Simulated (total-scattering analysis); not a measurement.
# Heat capacity and thermal expansion of wurtzite CdSe

432 atoms of wurtzite CdSe were heated step by step at zero pressure. The method: classical molecular dynamics, Stillinger-Weber II-VI potential (Zhou et al., Phys. Rev. B 88, 085309 (2013)). Each point is an average over 5.2 ps; the energy holds the mean potential energy and 3/2 kT of motion.

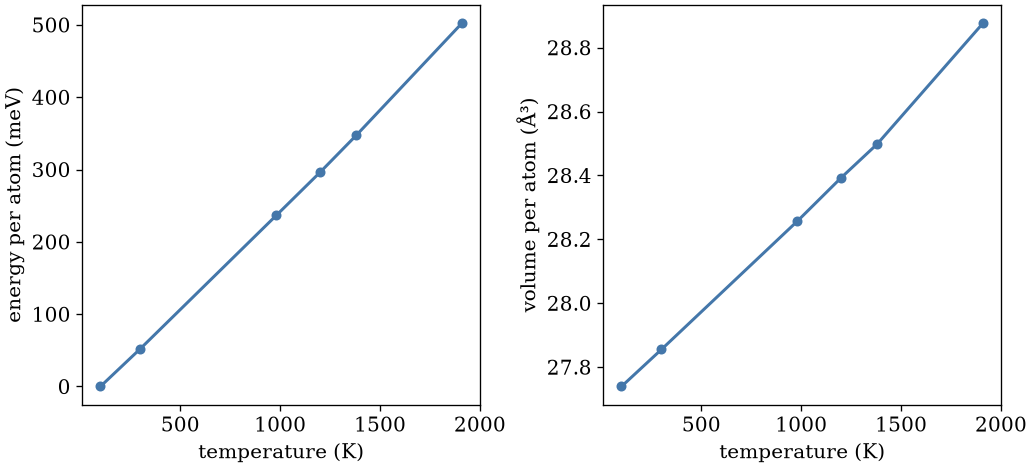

In the crystal the energy rises in a nearly straight line. Up to 980 K its slope is 3.12 k per atom (k is Boltzmann's constant). Classical mechanics gives 3 k for atoms on harmonic springs, half in motion and half in the springs: the rule of Dulong and Petit. The small difference comes from forces that aren't quite harmonic. Quantum effects, which this run leaves out, would lower it at low temperature. The volume per atom grows with it. A straight line up to 980 K means a linear expansion coefficient of 7.0 × 10⁻⁶ per K (a third of the relative slope of the volume). That is this potential's value, not a measured one. None of the runs shown melted in its few picoseconds. A small perfect crystal without a surface can be heated well beyond its melting point before it melts.

| T (K) | state | energy from the first point (meV/atom) | volume (Å³/atom) |
| --- | --- | --- | --- |
| 100 | crystal | 0.0 | 27.739 |
| 300 | crystal | 52.3 | 27.855 |
| 980 | crystal | 236.4 | 28.257 |
| 1200 | crystal | 296.3 | 28.393 |
| 1380 | crystal | 347.1 | 28.498 |
| 1910 | crystal | 502.4 | 28.877 |

Unless a measurement is named, the values are calculated.

Measured cost: 17 s on 1 thread of Intel Xeon Platinum 8488C (Sapphire Rapids), shared host (LAMMPS, dynamics of 29083 steps in all, CdSe, 432 atoms).
